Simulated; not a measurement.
# AlP: zone-centre modes as displacements

AlP, hexagonal, space group P6₃mc (No. 186). Drawn are two of the zone-centre modes. The arrows give direction and relative size of each atom's displacement. Modes computed with LDA by linear response (a plane-wave cutoff of 420 eV and 9 × 9 × 4 k-points), at the computed lattice constants.

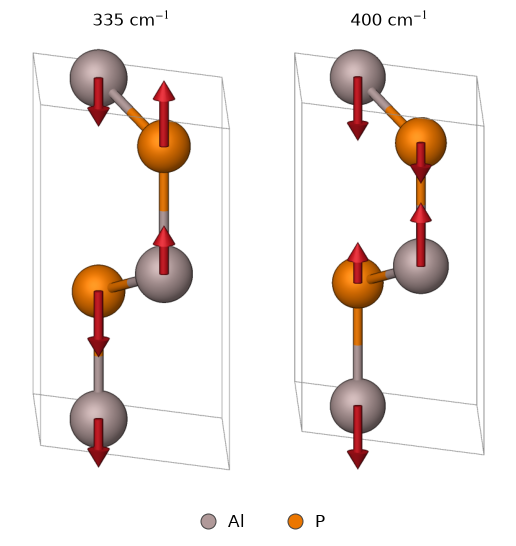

The mode at 335 cm⁻¹: P has 68 % of the kinetic energy. It absorbs no infrared light. The mode at 400 cm⁻¹: Al has 68 % of the kinetic energy. It absorbs no infrared light.

This is not the usual form of AlP, which has the space group F4̄3m.

Run time: 47 s on 2 threads of Intel Xeon Platinum 8375C at 2.90GHz (Ice Lake), shared host (DFPT phonons, LDA, AlP, 4 atoms, k-mesh 9×9×4, cutoff 420 eV).
